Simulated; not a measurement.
## Electronic structure of TmSb in real space

Input

```
crystal:
  lattice:
    - [0.0, 3.0527, 3.0527]
    - [3.0527, 0.0, 3.0527]
    - [3.0527, 3.0527, 0.0]
  atoms:
    - { symbol: Tm, position: [0.5, 0.5, 0.5], spin: 2.0 }
    - { symbol: Sb, position: [0.0, 0.0, 0.0] }
hamiltonian:
  xc: revpbe
  pseudopotentials: { kind: paw }
magnetization:
  spin_polarized: true
kpoints:
  mp_grid: { grid: [8, 8, 8] }
  band_path:
    path:
      - [[0.0, 0.0, 0.0], [0.5, 0.0, 0.5], [0.5, 0.25, 0.75], [0.375, 0.375, 0.75], [0.0, 0.0, 0.0], [0.5, 0.5, 0.5], [0.625, 0.25, 0.625], [0.5, 0.25, 0.75], [0.5, 0.5, 0.5], [0.375, 0.375, 0.75]]
      - [[0.625, 0.25, 0.625], [0.5, 0.0, 0.5]]
    npoints: 14
scf:
  occupations: { method: fermi_dirac, width: 0.05 }
  n_extra_bands: 6
output:
  forces: true
  stress: true
  eigenvalues: true
  fatbands: false
  write_density: true
  write_potential: true
  elf: true
  volumetric_format: npy
```

Launched as:

```sh
dft run input.yaml --threads 2 --pin off --max-ram 5632MiB --backend cpu --events-out ev --progress --plain --runs-dir out
```

Below, planes, directions and counts refer to the conventional cell (a = 6.11 Å, b = 6.11 Å, c = 6.11 Å, α = 90.00°, β = 90.00°, γ = 90.00°).

Space group Fm-3m; computed pressure about 5 GPa in this cell; the SCF solution may not be the lowest one; no Hubbard U on the f states and no spin–orbit coupling; the program warned that an open shell was started evenly filled; spin-polarised.

Method: the program Kohn-Sham DFT of a periodic cell, revPBE, built-in PAW.

Core electrons are frozen (PAW), and the valence fields are smoothed inside the atomic spheres.

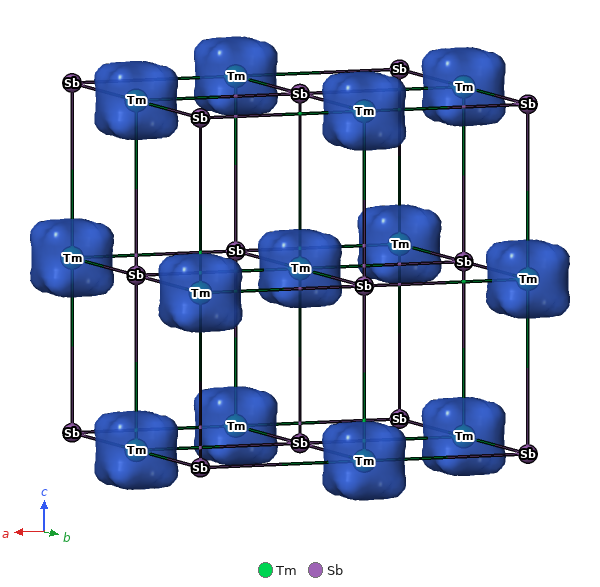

Figure 1. Isosurfaces of the spin density (up minus down) at +0.1 (blue) and −0.1 e/Å³ (red), seen at an oblique angle. Sticks mark near contacts.

Describe the spin distribution.

The spin density sits on Tm: +1.5 μB (×4) in one cell of 8 atoms: parallel moments, as they must be, since the calculation's own cell holds one magnetic site. The cell of the calculation (2 atoms) carries 1.5 μB of net spin moment. Only one sign reaches the isovalue.

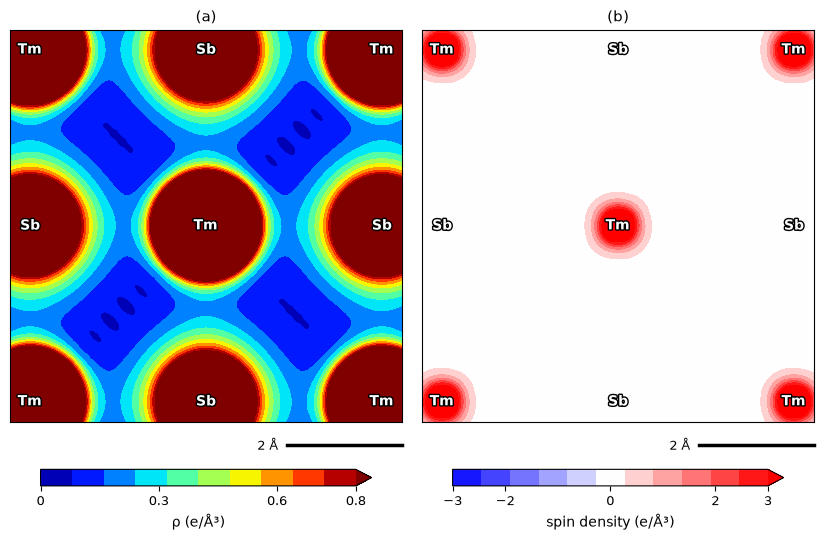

Figure 2. (a) valence pseudo-density; (b) spin density (up minus down) on the (100) plane of the conventional cell.

Interpret the plot.

Atoms in the plane: Tm and Sb.
Tm–Sb (3.05 Å): the density is about 0.23 e/Å³ at the midpoint.
Between the atoms the lowest density in this plane is 0.07 e/Å³.

The revPBE band structure behind this (2 atoms in its input) took 16 s (wall time) on 2 threads of Arm Neoverse V1, with a peak memory of 0.45 GiB. The host was shared with other jobs. The program was a development build.
